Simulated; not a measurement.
# Atoms in CuS

CuS (space group Cmcm, No. 63); a = 3.703 Å, b = 6.544 Å and c = 16.053 Å. The picture shows the structure after relaxing cell and atoms with PBEsol.

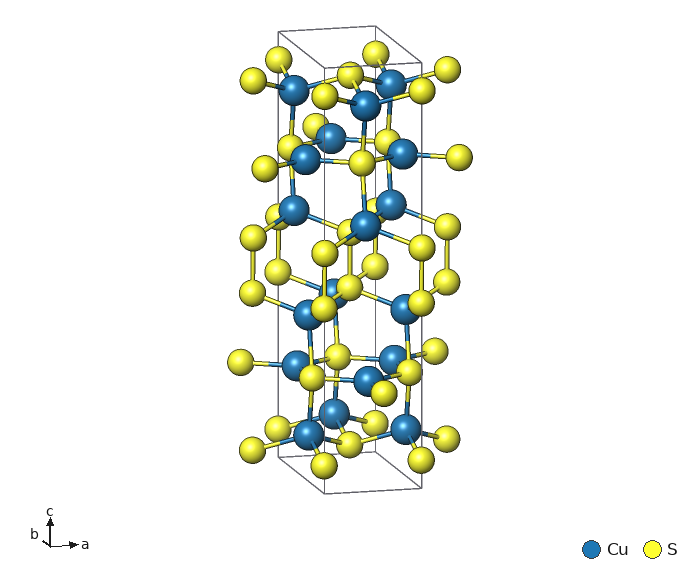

Thin lines mark the conventional cell. Atoms beyond the cell are drawn where they complete the neighbours of those inside.

Of the 12 Cu atoms in the cell, 8 have four S neighbours, 2.26–2.32 Å away, at the corners of a distorted tetrahedron. The other 4 have three S neighbours, 2.15–2.16 Å away, in a flat triangle. The bonds link all atoms into one three-dimensional net.

The conventional cell holds 12 formula units in 389.0 Å³, which makes a density of 4.90 g/cm³.

Measured cost: 4.7 min on 4 threads of Arm Neoverse N1, shared host (cell relaxation, PBEsol, CuS, 12 atoms, k-mesh 12×12×3, cutoff 420 eV).
